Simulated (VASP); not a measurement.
# A vacancy on the Ba site in a supercell of Ba2H3NO6, part 6 of 13

Wanted: what a vacancy on the Ba site costs in Ba2H3NO6 and how the lattice relaxes round it. The start is a cell from a database of measured crystal structures.

VASP 6.6.1, plane waves and PAW; the level of theory is named at each step.

So far. Step 6 (Reference Ba): The run ended after 5 ionic steps, 0.042 eV below its first step, once forces and stress met EDIFFG = -0.02. Step 6 (Reference Ba): Energy at zero smearing: -2.25647 eV.

### Step 8. Going on with the relaxation, charge 0

Level of this step: LDA; plane waves and PAW (Ba_sv, O, N, H) (VASP).

The relaxation goes on from its last finished geometry.

Contents of INCAR:

```
SYSTEM = Ba3H6N2O12
PREC = Normal
ENCUT = 400
EDIFF = 1E-05
NELM = 120
ISMEAR = 0
SIGMA = 0.05
LREAL = Auto
ALGO = Fast
GGA = CA
NBANDS = 82
LORBIT = 11
LWAVE = True
LCHARG = .TRUE.
NCORE = 4
IBRION = 2
NSW = 50
ISIF = 2
EDIFFG = -0.03
POTIM = 0.25
MAXMIX = 40
ISYM = 0
```

Contents of POSCAR:

```
Ba3H6N2O12
1.0
    6.8103395504      0.0000000000      0.0000000000
   -3.4051697752      5.8979270590      0.0000000000
    0.0000000000      0.0000000000      7.4573081244
Ba O N H
3 12 2 6
Direct
    0.6651071642      0.3326876192      0.4988122084
    0.3321895258      0.6644127637      0.0003440269
    0.3343343302      0.6691520805      0.5021061163
    0.0150435535      0.4353002131      0.2593982773
    0.0106846822      0.4303160872      0.7435419321
    0.5656108159      0.5748903234      0.2585622797
    0.5636043033      0.5698641260      0.7435006039
    0.4242312354      0.9941623025      0.2571208224
    0.4231962314      0.9914163923      0.7467408001
    0.8344009031      0.0358214678      0.9935351728
    0.8265867034      0.0201525335      0.4966941870
    0.9610519664      0.7992404587      0.9998306151
    0.9781154863      0.8051419931      0.4970555901
    0.1975508608      0.1622750852      0.0060111337
    0.1929669168      0.1715823025      0.5063144452
    0.9979637391      0.9988173308      0.9992562308
    0.9988758268      0.9988141460      0.4999133567
    0.9351441172      0.2839975430      0.2019246179
    0.9291954536      0.2787450692      0.8007047521
    0.7172681981      0.6490889281      0.2010682661
    0.7158117069      0.6445702016      0.7989003463
    0.3522083190      0.0724887867      0.1984229456
    0.3478532906      0.0698373458      0.8006479835
```

Contents of KPOINTS:

```
Automatic mesh
0
Gamma
2 2 2
0 0 0
```

PAW data sets: Ba_sv, O, N and H (LDA family, release 64).

The run is started by

```
> mpirun -np 4 vasp_std
```

Log:

```text
[... set-up lines as in an earlier step ...]
 entering main loop
       N       E                     dE             d eps       ncg     rms          rms(c)
DAV:   1     0.664313112041E+03    0.66431E+03   -0.52420E+04  1312   0.109E+03
DAV:   2    -0.105139653090E+03   -0.76945E+03   -0.74656E+03  1678   0.280E+02
DAV:   3    -0.158977783899E+03   -0.53838E+02   -0.53286E+02  1616   0.770E+01
DAV:   4    -0.160936142438E+03   -0.19584E+01   -0.19553E+01  2024   0.115E+01
DAV:   5    -0.160959706486E+03   -0.23564E-01   -0.23559E-01  1672   0.137E+00    0.265E+01
RMM:   6    -0.145457448427E+03    0.15502E+02   -0.65804E+01  1312   0.210E+01    0.156E+01
RMM:   7    -0.143189558943E+03    0.22679E+01   -0.91740E+00  1329   0.916E+00    0.115E+01
RMM:   8    -0.142853430313E+03    0.33613E+00   -0.25241E+00  1388   0.428E+00    0.838E+00
RMM:   9    -0.142883179543E+03   -0.29749E-01   -0.17103E+00  1340   0.364E+00    0.951E+00
RMM:  10    -0.142561732921E+03    0.32145E+00   -0.63472E-01  1356   0.205E+00    0.632E+00
RMM:  11    -0.142339897240E+03    0.22184E+00   -0.33885E-01  1326   0.145E+00    0.455E+00
RMM:  12    -0.142196266975E+03    0.14363E+00   -0.28420E-01  1339   0.152E+00    0.398E+00
RMM:  13    -0.142186306220E+03    0.99608E-02   -0.80884E-02  1334   0.803E-01    0.421E+00
RMM:  14    -0.142055727992E+03    0.13058E+00   -0.48290E-02  1334   0.602E-01    0.185E+00
RMM:  15    -0.142040605277E+03    0.15123E-01   -0.13616E-02  1378   0.303E-01    0.172E+00
RMM:  16    -0.142015990264E+03    0.24615E-01   -0.76635E-03  1359   0.218E-01    0.132E+00
RMM:  17    -0.142001633246E+03    0.14357E-01   -0.80200E-03  1344   0.212E-01    0.146E+00
RMM:  18    -0.141975604808E+03    0.26028E-01   -0.98890E-03  1384   0.240E-01    0.712E-01
RMM:  19    -0.141968767447E+03    0.68374E-02   -0.80007E-03  1403   0.202E-01    0.561E-01
RMM:  20    -0.141968770357E+03   -0.29095E-05   -0.22382E-03  1327   0.128E-01    0.494E-01
RMM:  21    -0.141967365626E+03    0.14047E-02   -0.61283E-04  1319   0.713E-02    0.228E-01
RMM:  22    -0.141967451204E+03   -0.85577E-04   -0.58912E-04  1300   0.577E-02    0.214E-01
RMM:  23    -0.141967056302E+03    0.39490E-03   -0.12313E-04  1226   0.295E-02    0.436E-02
RMM:  24    -0.141967060817E+03   -0.45156E-05   -0.35948E-05   951   0.140E-02
   1 F= -.14196706E+03 E0= -.14194642E+03  d E =-.141967E+03
 curvature:   0.00 expect dE= 0.000E+00 dE for cont linesearch  0.000E+00
 trial: gam= 0.00000 g(F)=  0.133E-01 g(S)=  0.000E+00 ort = 0.000E+00 (trialstep = 0.100E+01)
 search vector abs. value=  0.133E-01
 bond charge predicted
       N       E                     dE             d eps       ncg     rms          rms(c)
DAV:   1    -0.141970542766E+03   -0.34865E-02   -0.14331E+00  1584   0.444E+00    0.642E-01
RMM:   2    -0.141974985539E+03   -0.44428E-02   -0.40178E-02  1312   0.680E-01    0.736E-01
RMM:   3    -0.141972158144E+03    0.28274E-02   -0.50093E-03  1323   0.238E-01    0.237E-01
RMM:   4    -0.141971807706E+03    0.35044E-03   -0.10506E-03  1322   0.105E-01    0.117E-01
RMM:   5    -0.141971724938E+03    0.82767E-04   -0.28041E-04  1364   0.506E-02    0.568E-02
RMM:   6    -0.141971719275E+03    0.56639E-05   -0.82496E-05  1236   0.239E-02
   2 F= -.14197172E+03 E0= -.14195120E+03  d E =-.465846E-02
[... from here on, the cycles between the ionic steps are left out ...]
   3 F= -.14197213E+03 E0= -.14195153E+03  d E =-.506468E-02
   4 F= -.14197852E+03 E0= -.14195793E+03  d E =-.638997E-02
   5 F= -.14198770E+03 E0= -.14196705E+03  d E =-.155773E-01
   6 F= -.14199077E+03 E0= -.14197012E+03  d E =-.306816E-02
   7 F= -.14199853E+03 E0= -.14197787E+03  d E =-.108237E-01
   8 F= -.14200744E+03 E0= -.14198673E+03  d E =-.197370E-01
   9 F= -.14199815E+03 E0= -.14197742E+03  d E =-.104447E-01
  10 F= -.14200854E+03 E0= -.14198782E+03  d E =-.208385E-01
  11 F= -.14201363E+03 E0= -.14199283E+03  d E =-.508754E-02
  12 F= -.14201557E+03 E0= -.14199478E+03  d E =-.703173E-02
  13 F= -.14201664E+03 E0= -.14199579E+03  d E =-.810205E-02
  14 F= -.14202071E+03 E0= -.14199979E+03  d E =-.406626E-02
  15 F= -.14202159E+03 E0= -.14200062E+03  d E =-.494195E-02
  16 F= -.14202507E+03 E0= -.14200407E+03  d E =-.348951E-02
  17 F= -.14202772E+03 E0= -.14200663E+03  d E =-.613298E-02
  18 F= -.14202978E+03 E0= -.14200867E+03  d E =-.206650E-02
  19 F= -.14203365E+03 E0= -.14201248E+03  d E =-.593518E-02
  20 F= -.14203112E+03 E0= -.14200990E+03  d E =-.340506E-02
  21 F= -.14203433E+03 E0= -.14201312E+03  d E =-.660737E-02
  22 F= -.14203629E+03 E0= -.14201507E+03  d E =-.196100E-02
  23 F= -.14203878E+03 E0= -.14201756E+03  d E =-.445643E-02
  24 F= -.14204056E+03 E0= -.14201933E+03  d E =-.177860E-02
  25 F= -.14204071E+03 E0= -.14201950E+03  d E =-.193237E-02
  26 F= -.14204135E+03 E0= -.14202014E+03  d E =-.638895E-03
  27 F= -.14204219E+03 E0= -.14202101E+03  d E =-.147854E-02
  28 F= -.14204265E+03 E0= -.14202147E+03  d E =-.456854E-03
  29 F= -.14204367E+03 E0= -.14202251E+03  d E =-.148142E-02
  30 F= -.14204414E+03 E0= -.14202303E+03  d E =-.195059E-02
  31 F= -.14204423E+03 E0= -.14202310E+03  d E =-.203344E-02
  32 F= -.14204464E+03 E0= -.14202352E+03  d E =-.411775E-03
  33 F= -.14204487E+03 E0= -.14202377E+03  d E =-.644169E-03
  34 F= -.14204545E+03 E0= -.14202437E+03  d E =-.581430E-03
  35 F= -.14204644E+03 E0= -.14202541E+03  d E =-.156451E-02
  36 F= -.14204651E+03 E0= -.14202550E+03  d E =-.164203E-02
  37 F= -.14204693E+03 E0= -.14202592E+03  d E =-.413176E-03
  38 F= -.14204767E+03 E0= -.14202671E+03  d E =-.116176E-02
  39 F= -.14204777E+03 E0= -.14202683E+03  d E =-.126138E-02
  40 F= -.14204842E+03 E0= -.14202749E+03  d E =-.649476E-03
  41 F= -.14204858E+03 E0= -.14202766E+03  d E =-.807906E-03
  42 F= -.14204853E+03 E0= -.14202764E+03  d E =-.758139E-03
  43 F= -.14204858E+03 E0= -.14202769E+03  d E =-.810549E-03
  44 F= -.14204893E+03 E0= -.14202803E+03  d E =-.342753E-03
  45 F= -.14204906E+03 E0= -.14202817E+03  d E =-.473117E-03
  46 F= -.14204937E+03 E0= -.14202848E+03  d E =-.315132E-03
  47 F= -.14204982E+03 E0= -.14202890E+03  d E =-.765180E-03
  48 F= -.14205003E+03 E0= -.14202911E+03  d E =-.211000E-03
 trial-energy change:   -0.000211  1 .order   -0.000199   -0.000243   -0.000155
 step:   0.8111(harm=  0.8111)  dis= 0.00348  next Energy=  -142.050159 (dE=-0.336E-03)
 bond charge predicted
       N       E                     dE             d eps       ncg     rms          rms(c)
DAV:   1    -0.142050179692E+03   -0.13889E-03   -0.77137E-02  1316   0.101E+00    0.124E-01
RMM:   2    -0.142050202280E+03   -0.22588E-04   -0.12434E-03  1312   0.130E-01    0.174E-02
RMM:   3    -0.142050216250E+03   -0.13970E-04   -0.11820E-04  1293   0.380E-02    0.111E-02
RMM:   4    -0.142050217915E+03   -0.16648E-05   -0.25661E-05   915   0.140E-02
  49 F= -.14205022E+03 E0= -.14202929E+03  d E =-.395063E-03
 curvature:  -3.27 expect dE=-0.291E-03 dE for cont linesearch -0.453E-05
 trial: gam= 0.03356 g(F)=  0.890E-04 g(S)=  0.000E+00 ort = 0.961E-04 (trialstep = 0.398E+00)
 search vector abs. value=  0.103E-03
 reached required accuracy - stopping structural energy minimisation
 writing wavefunctions
```

Elapsed: 3 min, on 4 MPI ranks of Intel Xeon 6975P-C (Granite Rapids), shared host; peak memory 0.52 GiB.

OUTCAR, selected parts (step 8):

```text
   NELECT =     118.0000    total number of electrons

 E-fermi :  -1.1415

 k-point     1 :       0.0000    0.0000    0.0000
  band No.  band energies     occupation
    ...
     55      -1.3792      2.00000
     56      -1.3704      2.00000
     57      -1.2310      1.98866
     58      -1.2301      1.98778
     59      -1.2068      1.93513
     60      -1.0130      0.00028
     61       2.0872      0.00000
     62       2.6259      0.00000
     63       4.0625      0.00000
     64       4.8316      0.00000
    ...

  Total      -13.5330741    -13.5832760    -12.9806434     -0.0341630      0.0204350      0.0819827
  in kB      -72.3863688    -72.6548912    -69.4315005     -0.1827327      0.1093039      0.4385132
  external PRESSURE =     -71.4909202 kB  Pullay stress =       0.0000000 kB

 POSITION                                       TOTAL-FORCE (eV/Angst)
 -----------------------------------------------------------------------------------
      3.40518      1.96596      3.73181        -0.006422     -0.003054      0.001457
     -0.00251      3.92885      0.00555        -0.008860      0.004280     -0.010769
      0.00182      3.93256      3.73325        -0.012967     -0.007886      0.009009
     -1.46255      2.63377      1.91854        -0.003262      0.004485     -0.011171
     -1.46405      2.63153      5.54875         0.002085      0.004061      0.004857
      1.84675      3.30563      1.91550         0.000996      0.000564     -0.007208
      1.85421      3.30812      5.55342        -0.004737      0.004511     -0.005153
     -0.39897      5.84841      1.91522         0.006752     -0.004743     -0.005746
     -0.38500      5.84807      5.55021        -0.002936     -0.006589     -0.000452
      5.59068      0.30981      7.43914         0.007173      0.007921      0.006229
      5.55479      0.03552      3.68677        -0.016715      0.007957      0.004101
      3.73665      4.67616      7.45484         0.001803      0.001384      0.002362
      3.99637      4.79126      3.72175         0.007618     -0.026871      0.004518
      0.88277      0.88731      0.02737        -0.013628      0.002764     -0.005971
      0.65569      1.06322      3.77878         0.016319      0.011063      0.006727
      3.40328      5.89017      0.00213         0.000156     -0.010635      0.003593
      3.40230      5.89525      3.72962         0.000385      0.007775     -0.009462
      5.33935      1.75308      1.46406         0.000898      0.004654     -0.000374
      5.33976      1.75340      6.00956         0.002329      0.004807      0.003722
      2.61069      3.74479      1.46178         0.004546     -0.003612     -0.002832
      2.61574      3.73881      6.02006         0.004514     -0.002171      0.006314
      2.25117      0.39110      1.44661         0.003220      0.002313     -0.001584
      2.25307      0.39444      5.99328         0.010732     -0.002979      0.007831
 -----------------------------------------------------------------------------------
    total drift:                               -0.002600      0.000787     -0.010457

  FREE ENERGIE OF THE ION-ELECTRON SYSTEM (eV)
  ---------------------------------------------------
  free  energy   TOTEN  =      -142.0502179148 eV

  energy  without entropy=     -142.0083564618  energy(sigma->0) =     -142.02928719

[... 6 parts as in an earlier step ...]

[... 9 further parts left out ...]
```

CONTCAR:

```
Ba3H6N2O12
   1.00000000000000
     6.8103395504000002    0.0000000000000000    0.0000000000000000
    -3.4051697752000001    5.8979270589999997    0.0000000000000000
     0.0000000000000000    0.0000000000000000    7.4573081243999999
  Ba              O               N               H
     3    12     2     6
Direct
     0.6666664373624503    0.3333303091981328    0.5004229363278040
     0.3327017468753661    0.6661414385919693    0.0007440146048711
     0.3336526678958914    0.6667696082159670    0.5006164535351653
     0.0085246398130200    0.4465590144567936    0.2572692109612723
     0.0081143780237670    0.4461788432481788    0.7440690746769698
     0.5514045202874216    0.5604732018547668    0.2568627597754398
     0.5527127416011411    0.5608962092747383    0.7446945731115725
     0.4372198945217003    0.9916050038844453    0.2568242754434037
     0.4392418778447480    0.9915460531627415    0.7442642998129240
     0.8471758924582625    0.0525292504317409    0.9975638175817081
     0.8186524126866754    0.0060220183512151    0.4943835539930771
     0.9450973351092012    0.7928479159354290    0.9996696711969272
     0.9929908687282341    0.8123629190231625    0.4990742535994778
     0.2048448954642156    0.1504448432184356    0.0036698932119248
     0.1864134844785035    0.1802697040830466    0.5067221191610871
     0.9990650308279833    0.9986844026869554    0.0002852676873833
     0.9993507859548495    0.9995457466907621    0.5001297142867448
     0.9326248595086672    0.2972363041931864    0.1963256502808166
     0.9327123001684720    0.2972904768576851    0.8058614789753312
     0.7008088099986967    0.6349329276644102    0.1960195888574707
     0.7010431039168927    0.6339200952224308    0.8072692750062698
     0.3637071233481284    0.0663113090600091    0.1939854700945923
     0.3642695231257058    0.0668775045937944    0.8036793578177702
```

Relaxation path (22 of 49):

```
step  energy less that of the first step (eV)  largest force (eV/Å)
   1                                   0.0000                0.3224
   3                                  -0.0051                0.2266
   6                                  -0.0237                0.5656
   8                                  -0.0404                0.3402
  10                                  -0.0415                0.4319
  12                                  -0.0485                0.1965
  15                                  -0.0545                0.2510
  17                                  -0.0607                0.2779
  19                                  -0.0666                0.2546
  22                                  -0.0692                0.2791
  24                                  -0.0735                0.0700
  26                                  -0.0743                0.0848
  28                                  -0.0756                0.1214
  31                                  -0.0772                0.0731
  33                                  -0.0778                0.0795
  35                                  -0.0794                0.0818
  38                                  -0.0806                0.1212
  40                                  -0.0814                0.0685
  42                                  -0.0815                0.1127
  44                                  -0.0819                0.0550
  47                                  -0.0828                0.0781
  49                                  -0.0832                0.0283
```

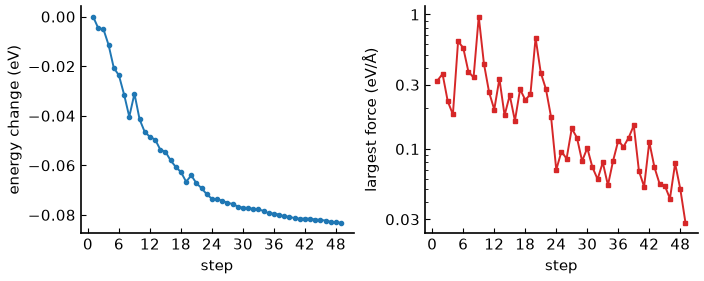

Energy and largest force along the relaxation.

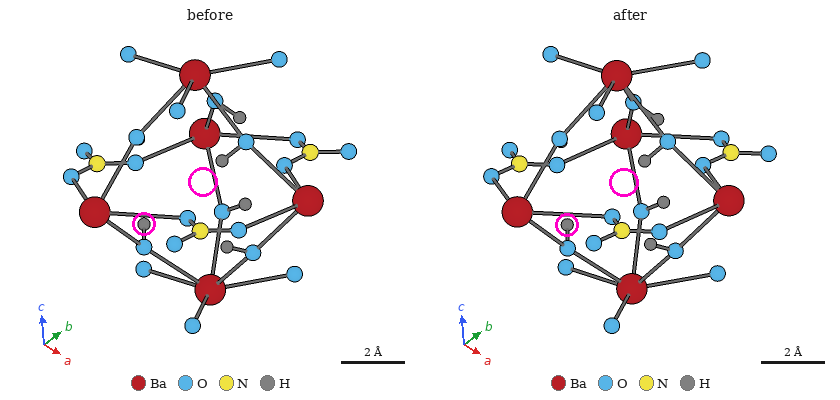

Before and after: the atoms that start within 5 Å of the centre. H23, which moves most, is ringed if it is among them. A ring with no atom in it marks the empty centre.

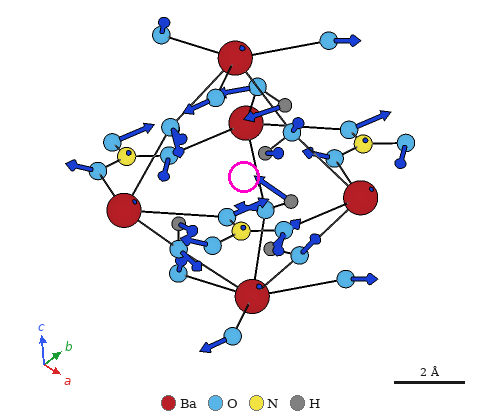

Displacements in the relaxation near the centre, exaggerated; the longest in the cell stands for 0.13 Å. A ring marks the centre wherever it is empty.

The atoms that moved most (Å):

```
atom      dx      dy      dz  length
 H23   0.122  -0.017   0.023   0.125
 H19  -0.039   0.109   0.038   0.122
  O5  -0.072   0.094   0.004   0.118
 O14   0.090  -0.070  -0.017   0.115
 H20  -0.064  -0.083  -0.038   0.112
 H22   0.099  -0.036  -0.033   0.111
  O9   0.109   0.001  -0.018   0.110
 H21  -0.064  -0.063   0.062   0.109
```

Final coordinates:

```xyz
23
Lattice="6.8103 0.0000 0.0000 -3.4052 5.8979 0.0000 0.0000 0.0000 7.4573" Properties=species:S:1:pos:R:3 pbc="T T T"
Ba    3.4052    1.9660    3.7318
Ba   -0.0025    3.9289    0.0055
Ba    0.0018    3.9326    3.7333
O    -1.4626    2.6338    1.9185
O    -1.4641    2.6315    5.5488
O     1.8467    3.3056    1.9155
O     1.8542    3.3081    5.5534
O    -0.3990    5.8484    1.9152
O    -0.3850    5.8481    5.5502
O     5.5907    0.3098    7.4391
O     5.5548    0.0355    3.6868
O     3.7367    4.6762    7.4548
O     3.9964    4.7913    3.7218
O     0.8828    0.8873    0.0274
O     0.6557    1.0632    3.7788
N     3.4033    5.8902    7.4594
N     3.4023    5.8952    3.7296
H     5.3394    1.7531    1.4641
H     5.3398    1.7534    6.0096
H     2.6107    3.7448    1.4618
H     2.6157    3.7388    6.0201
H     2.2512    0.3911    1.4466
H     2.2531    0.3944    5.9933
```

Numbers from this step:

- electronic cycles: 262
- electrons: 118
- free energy (TOTEN): -142.0502 eV
- energy at zero smearing: -142.0293 eV
- Fermi energy: -1.141 eV

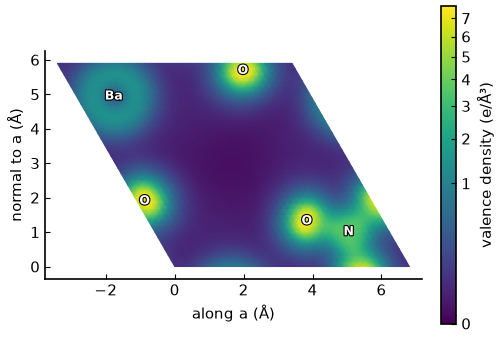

Valence density in the ab plane at fractional z = 0.000, through the centre, with atoms of Ba and O and N within 0.45 Å of it. It is the smooth field of the valence electrons, not physical close to the nuclei. The colour scale is stretched toward low values.

The run ended after 49 ionic steps, 0.083 eV below its first step, once the forces on the free atoms met EDIFFG = -0.03.

The 15 first neighbours (H and O) lie 2.89 Å from the site on average (2.73 to 3.03) in the perfect crystal and 2.64 Å on average after the relaxation (-8.5 %, spread from 2.42 to 2.81 Å).

Levels at the Fermi energy are partly filled: the carrier is shared among close levels or spread over a band.

(Continued in part 7 of 13.)

[Lines on the potential files, build, host, timing and source positions are cut from VASP's logs without a mark.]

[Logs are printed without paths, hosts, clocks, repeated set-up lines and the standing remarks that a program may print on its own settings, such as how far it seeks lower states.]

[Hosts, paths, dates, database ids (printed as entryN), source tags and the programs' standing remarks are cut or masked in the printed files.]

[Runs that stopped without an error message from VASP are left out.]

[In band tables of VASP the shares of atoms and orbitals are scaled to a sum of 1 inside the atoms' spheres.]
